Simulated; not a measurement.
# PbTe: geometry relaxation (part 1 of 2)

- system: PbTe (Fm-3m, 2 atoms in the cell)
- method: DFT, PBE, PAW with the program's default frozen-core files, scalar-relativistic, no spin polarisation

The structure derives from an entry of the Crystallography Open Database. It belongs to a series of runs on one base structure; here: cell and atoms relaxed, PAW files.

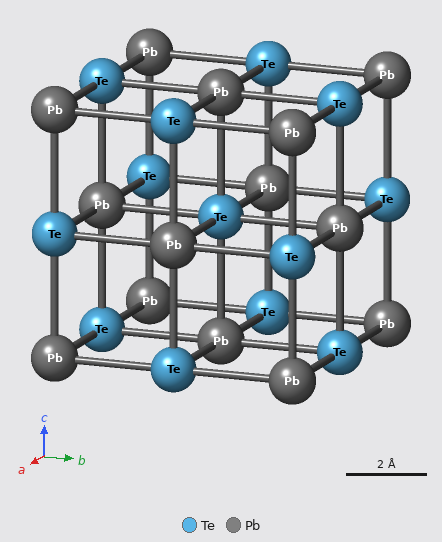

**Figure 1.** The starting structure (ball-and-stick view of the cell 4 times as large as that of the calculation, set on its symmetry axes, seen slightly off an axis). Near neighbours in the crystal (not all of them lie inside the picture): Te has 6 Pb at 3.23 Å; Pb has 6 Te at 3.23 Å.

Input file:
```yaml
crystal:
  lattice:
    - [0.0, 3.231, 3.231]
    - [3.231, 0.0, 3.231]
    - [3.231, 3.231, 0.0]
  atoms:
    - { symbol: Te, position: [0.5, 0.5, 0.5] }
    - { symbol: Pb, position: [0.0, 0.0, 0.0] }
kpoints:
  mp_grid: { grid: [11, 11, 11] }
scf:
  occupations: { method: fermi_dirac, width: 0.05 }
hamiltonian:
  xc: pbe
  pseudopotentials: { kind: paw }
output:
  forces: true
  stress: true
  write_density: true
  write_potential: true
  elf: true
  volumetric_format: npy
relax:
  f_tol: 0.005
  max_steps: 50
  cell: {}
```

Launch command:
```bash
dft run input.yaml --threads 2 --pin off --max-ram 5120MiB --backend cpu --events-out ev --progress --plain --runs-dir out
```

What the program printed:
```
Engine: dft, aarch64-unknown-linux-gnu
Pseudopotentials: kind: paw
Pseudopotential: Te, paw, valence charge 16, recommended cutoff 420 eV (normal), Te.paw
Pseudopotential: Pb, paw, valence charge 14, recommended cutoff 420 eV (normal), Pb.paw
Functional definition: PBE
  parameter kappa = 0.804
  parameter beta = 0.06672455060314922
  exchange = pbe_x(kappa = kappa, mu = beta*pi^2/3)
  correlation = pbe_c(beta = beta)
Crystal: 2 atoms, lattice volume = 67.459 Å³
Basis set: ecut = 420 eV, 1363 PW (Γ), exchange–correlation on 64×64×64 points (8 copies of the dense FFT grid, shifted against one another)
Bands: 19, of which v1, the nominal top of the filled ones, is band 15 counted from 1 (14 counted from 0)
Symmetry: 48 space group operations
Space group: Fm-3m (ITA 225), of the structure as read, at distance tolerance 4.1e-5 Å
k-points: 56 of 1331
Non-local potential: Te, projectors of the file, l = 0: 2, l = 1: 2, l = 2: 2, l = 3: 2
Non-local potential: Pb, projectors of the file, l = 0: 2, l = 1: 2, l = 2: 2, l = 3: 2
PAW form: soft (Blöchl's): semilocal exchange-correlation on the pseudo side does not see the compensation charge
PAW one-centre angular grid: Te, 590 points (default); XC on 64 Gauss nodes
PAW one-centre angular grid: Pb, 590 points (default); XC on 64 Gauss nodes
Initial density: superposition of atomic densities (neutral atoms: chi_scale 0, normalization atom), corrected by the library's trained network
Initial wavefunctions: pseudopotential atomic-orbital guess
Functional: x = pbe(κ = 0.804, μ = 0.2195149727645171), c = pbe(β = 0.06672455060314922)
SCF iter   1: F=—  HF=-18887.166357 eV  |F-HF|=—  |Δ(HF+E_count)|=         —  Δρ=5.10e-4  dr2=1.80e-4  ethr=1.77e-3  ⟨swp⟩=6.5  Hψ=5545  notcnv=0
preconditioner: auto → none  [insulator: Δε(μ)=0.850 eV  Ē_g=14.728 eV  σ=0.050 eV  W_gap=1.00  n_scr=14 (ndim 8)  ℏωp=20.2 eV  f_vac=0.014  D(μ)=0.00/eV (n_scr^D=0)  ε∞_Penn≈2.9]
SCF iter   2: F=—  HF=-18887.164493 eV  |F-HF|=—  |Δ(HF+E_count)|=   1.86e-3  Δρ=3.79e-4  dr2=8.30e-5  ethr=5.99e-7  ⟨swp⟩=3.0  Hψ=2868  notcnv=0
SCF iter   3: F=—  HF=-18887.164490 eV  |F-HF|=—  |Δ(HF+E_count)|=   3.10e-6  Δρ=1.88e-4  dr2=1.50e-5  ethr=2.77e-7  ⟨swp⟩=2.0  Hψ=1489  notcnv=0
SCF iter   4: F=—  HF=-18887.164516 eV  |F-HF|=—  |Δ(HF+E_count)|=   2.64e-5  Δρ=6.96e-5  dr2=3.67e-6  ethr=5.00e-8  ⟨swp⟩=2.0  Hψ=1905  notcnv=0
SCF iter   5: F=—  HF=-18887.164514 eV  |F-HF|=—  |Δ(HF+E_count)|=   1.98e-6  Δρ=3.23e-5  dr2=8.17e-7  ethr=1.22e-8  ⟨swp⟩=2.0  Hψ=1890  notcnv=0
SCF iter   6: F=-18887.164514 eV  HF=-18887.164514 eV  |F-HF|=9.07e-8  |Δ(HF+E_count)|=   2.43e-7  Δρ=9.88e-6  dr2=7.42e-8  ethr=3.33e-10  ⟨swp⟩=7.3  Hψ=7338  notcnv=0
SCF 1 converged in 6 iterations: F = -18887.164514 eV  dr2 = 7.42e-8
  greatest PAW one-centre occupation: 0.998 electrons in one spin orbital (limit 2), on the Te atom at site 0 (counted from 0), in its partial waves of l = 2
relax step   1: F+E_penalty+E_count = -18887.16451373 eV  Δ(F+E_penalty+E_count) = +0.000e0 eV  max|allowed force component| = 2.150e-29 eV/Å  Δτ_max = 0.0000 Å  P = +2.127 GPa  Ω = 67.459 Å³  (6 SCF iters, dr2 threshold 1.00e-7 eV, accepted)
Crystal: 2 atoms, lattice volume = 71.839 Å³
Basis set: ecut = 420 eV, 1411 PW (Γ), exchange–correlation on 64×64×64 points (8 copies of the dense FFT grid, shifted against one another)
Initial density: handed on by an earlier stage of this run
Initial wavefunctions: those handed on with the density
iter 1 solved again at ethr=3.54e-6 eV; its pass at ethr=3.10e-3 eV (dr2=1.06e-3 eV) is discarded
SCF iter   1: F=—  HF=-18887.183914 eV  |F-HF|=—  |Δ(HF+E_count)|=         —  Δρ=9.19e-4  dr2=8.69e-4  ethr=3.54e-6  ⟨swp⟩=2.9  Hψ=7590  notcnv=0
preconditioner: auto → none  [insulator: Δε(μ)=0.961 eV  Ē_g=14.541 eV  σ=0.050 eV  W_gap=1.00  n_scr=14 (ndim 8)  ℏωp=19.6 eV  f_vac=0.027  D(μ)=0.00/eV (n_scr^D=0)  ε∞_Penn≈2.8]
SCF iter   2: F=—  HF=-18887.183997 eV  |F-HF|=—  |Δ(HF+E_count)|=   8.34e-5  Δρ=4.40e-4  dr2=1.96e-4  ethr=2.90e-6  ⟨swp⟩=1.8  Hψ=1131  notcnv=0
SCF iter   3: F=—  HF=-18887.184086 eV  |F-HF|=—  |Δ(HF+E_count)|=   8.87e-5  Δρ=2.03e-4  dr2=6.30e-5  ethr=6.53e-7  ⟨swp⟩=3.0  Hψ=1910  notcnv=0
SCF iter   4: F=—  HF=-18887.184072 eV  |F-HF|=—  |Δ(HF+E_count)|=   1.36e-5  Δρ=3.71e-5  dr2=6.96e-7  ethr=2.10e-7  ⟨swp⟩=2.2  Hψ=1403  notcnv=0
SCF iter   5: F=-18887.184073 eV  HF=-18887.184073 eV  |F-HF|=2.55e-8  |Δ(HF+E_count)|=   6.01e-7  Δρ=7.20e-6  dr2=2.04e-8  ethr=6.67e-10  ⟨swp⟩=9.6  Hψ=7167  notcnv=0
SCF 2 converged in 5 iterations: F = -18887.184073 eV  dr2 = 2.04e-8
relax step   2: F+E_penalty+E_count = -18887.18407273 eV  Δ(F+E_penalty+E_count) = -1.956e-2 eV  max|allowed force component| = 1.114e-29 eV/Å  Δτ_max = 0.0000 Å  P = -0.503 GPa  Ω = 71.839 Å³  energy of the carried Pulay correction = -5.819e-4 eV  (5 SCF iters, dr2 threshold 2.00e-7 eV, accepted)
Crystal: 2 atoms, lattice volume = 70.958 Å³
iter 1 solved again at ethr=1.85e-7 eV; its pass at ethr=3.10e-3 eV (dr2=5.54e-5 eV) is discarded
SCF iter   1: F=—  HF=-18887.185701 eV  |F-HF|=—  |Δ(HF+E_count)|=         —  Δρ=1.73e-4  dr2=3.02e-5  ethr=1.85e-7  ⟨swp⟩=3.0  Hψ=7025  notcnv=0
preconditioner: auto → none  [insulator: Δε(μ)=0.936 eV  Ē_g=14.579 eV  σ=0.050 eV  W_gap=1.00  n_scr=14 (ndim 8)  ℏωp=19.7 eV  f_vac=0.019  D(μ)=0.00/eV (n_scr^D=0)  ε∞_Penn≈2.8]
SCF iter   2: F=—  HF=-18887.185703 eV  |F-HF|=—  |Δ(HF+E_count)|=   1.68e-6  Δρ=8.25e-5  dr2=6.63e-6  ethr=1.01e-7  ⟨swp⟩=1.8  Hψ=1118  notcnv=0
SCF iter   3: F=—  HF=-18887.185705 eV  |F-HF|=—  |Δ(HF+E_count)|=   2.39e-6  Δρ=3.58e-5  dr2=1.89e-6  ethr=2.21e-8  ⟨swp⟩=3.0  Hψ=1905  notcnv=0
SCF iter   4: F=-18887.185705 eV  HF=-18887.185705 eV  |F-HF|=1.11e-8  |Δ(HF+E_count)|=   4.32e-7  Δρ=7.49e-6  dr2=2.82e-8  ethr=6.67e-10  ⟨swp⟩=7.8  Hψ=7424  notcnv=0
SCF 3 converged in 4 iterations: F = -18887.185705 eV  dr2 = 2.82e-8
relax step   3: F+E_penalty+E_count = -18887.18570457 eV  Δ(F+E_penalty+E_count) = -1.632e-3 eV  max|allowed force component| = 1.282e-29 eV/Å  Δτ_max = 0.0000 Å  P = -0.044 GPa  Ω = 70.958 Å³  energy of the carried Pulay correction = -4.696e-4 eV  (4 SCF iters, dr2 threshold 2.00e-7 eV, accepted)
Initial wavefunctions: pseudopotential atomic-orbital guess (no wavefunctions were taken with the density)
iter 1 solved again at ethr=1.92e-7 eV; its pass at ethr=3.10e-3 eV (dr2=5.75e-5 eV) is discarded
SCF iter   1: F=—  HF=-18887.185506 eV  |F-HF|=—  |Δ(HF+E_count)|=         —  Δρ=2.25e-4  dr2=1.19e-6  ethr=1.92e-7  ⟨swp⟩=3.7  Hψ=8535  notcnv=0
preconditioner: auto → none  [insulator: Δε(μ)=0.937 eV  Ē_g=14.578 eV  σ=0.050 eV  W_gap=1.00  n_scr=14 (ndim 8)  ℏωp=19.7 eV  f_vac=0.019  D(μ)=0.00/eV (n_scr^D=0)  ε∞_Penn≈2.8]
SCF iter   2: F=—  HF=-18887.186006 eV  |F-HF|=—  |Δ(HF+E_count)|=   5.00e-4  Δρ=1.12e-4  dr2=2.52e-7  ethr=3.98e-9  ⟨swp⟩=2.4  Hψ=1911  notcnv=0
SCF iter   3: F=—  HF=-18887.186167 eV  |F-HF|=—  |Δ(HF+E_count)|=   1.61e-4  Δρ=2.08e-5  dr2=4.95e-8  ethr=8.41e-10  ⟨swp⟩=3.0  Hψ=1907  notcnv=0
SCF iter   4: F=—  HF=-18887.186172 eV  |F-HF|=—  |Δ(HF+E_count)|=   5.02e-6  Δρ=5.81e-6  dr2=2.67e-9  ethr=1.65e-10  ⟨swp⟩=2.7  Hψ=1697  notcnv=0
SCF iter   5: F=—  HF=-18887.186173 eV  |F-HF|=—  |Δ(HF+E_count)|=   4.26e-7  Δρ=5.35e-7  dr2=4.29e-11  ethr=8.91e-12  ⟨swp⟩=2.0  Hψ=1330  notcnv=0
SCF iter   6: F=-18887.186173 eV  HF=-18887.186173 eV  |F-HF|=3.64e-12  |Δ(HF+E_count)|=   2.56e-9  Δρ=6.26e-8  dr2=1.92e-12  ethr=1.00e-12  ⟨swp⟩=7.0  Hψ=5403  notcnv=0
SCF 4 converged in 6 iterations: F = -18887.186173 eV  dr2 = 1.92e-12
relax step   4: F+E_penalty+E_count = -18887.18617279 eV  Δ(F+E_penalty+E_count) = -4.682e-4 eV  max|allowed force component| = 4.733e-30 eV/Å  Δτ_max = 0.0000 Å  P = -0.045 GPa  Ω = 70.958 Å³  stress off target by 4.47e-2 GPa  SCF on the basis re-selected at this cell (its energy is not comparable with the rows above)  (6 SCF iters)
```

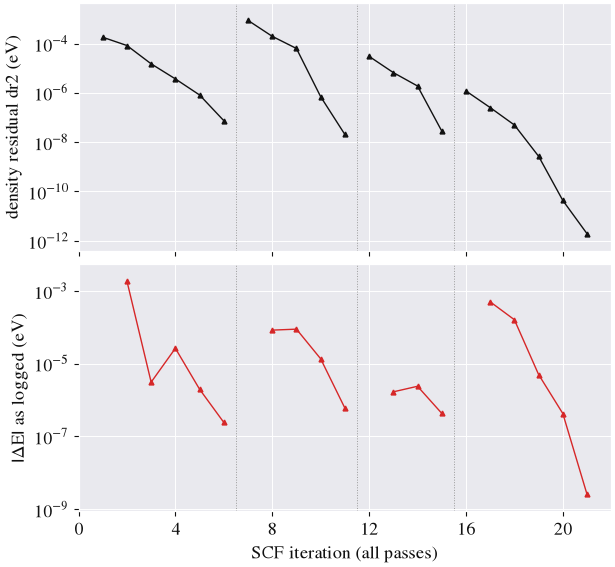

**Figure 2.** Convergence of the self-consistent field: density residual dr2 and size of the energy change against the SCF iteration. The dotted lines part the SCF passes of the relaxation: geometry steps, rejected trials and re-solves on a re-selected basis. The passes take 6, 5, 4 and 6 iterations.

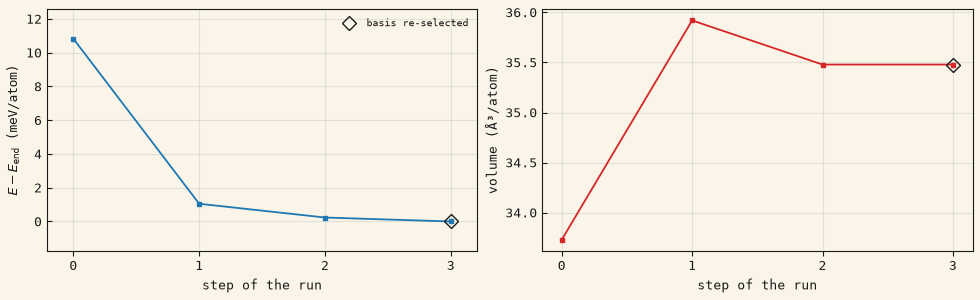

**Figure 3.** Progress of the relaxation, step by step (the first geometry is step 0 here and step 1 in the log).

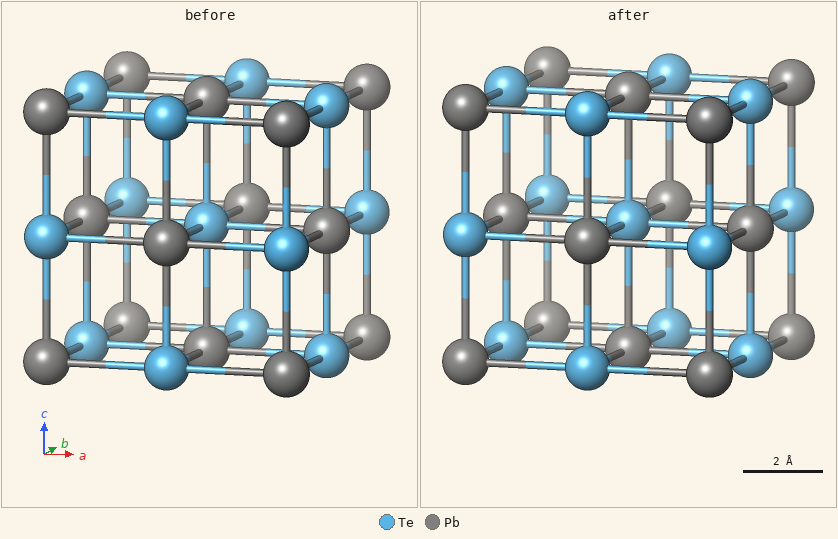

**Figure 4.** Before (left) and after (right) the relaxation, at one scale (ball-and-stick view of the cell 4 times as large as that of the calculation, set on its symmetry axes, seen slightly off an axis). After 2 geometry steps the energy has fallen by 10.6 meV per atom. All forces vanish by symmetry, so only the cell relaxes. Pressure: 2.13 GPa at the start and −0.04 GPa at the end. No atom moves by more than 0.005 Å relative to the cell. The drawn cell changes as follows: a = b = c 6.462 → 6.572 Å (+1.7 %); the volume changes by +5.2 %. Among the contacts that change: Te1–Pb2 3.231 → 3.286 Å. The space group stays Fm-3m (No. 225). A last SCF at the same geometry on a re-selected plane-wave basis shifts the energy by −0.2 meV per atom. (Atoms are counted from 1 in the order of the input.)

```
basis re-selected at this cell: Δ(F+E_penalty+E_count) = -4.682e-4 eV, ΔP = -0.001 GPa vs the last step (what re-selecting the basis moved, of the pressure what is left beyond the Pulay correction that the steps carried, after the strain that the cell walked since its last selection, with what the two solves' SCF thresholds leave and, on support functions, any second-order correction that the steps lacked; it is no measure of the basis error at this ecutwfc). This SCF's stress stands 4.47e-2 GPa from its target on what of the cell is left free (relax.cell.stress_tol is 5.00e-2 GPa) and its largest allowed force component is 4.73e-30 eV/Å (relax.f_tol is 5.00e-3 eV/Å): within both
SCF converged after 6 iterations
Free energy (F): -18887.186173 eV
Harris-Foulkes:  -18887.186173 eV  (|F-HF|=3.64e-12)
Internal energy: -18887.186171 eV  (E = F + TS)
E sigma→0 (E₀):  -18887.186172 eV
Entropy (-TS):   -0.000002 eV (-0.001 meV/atom)
Fermi energy:    8.353392 eV
```

Cost: the run behind this (2 atoms in its input) took 9.1 s of wall time on 2 threads of Arm Neoverse V1, with a peak memory of 0.4 GiB. The host was shared, so the time is rough. The program was a development build.
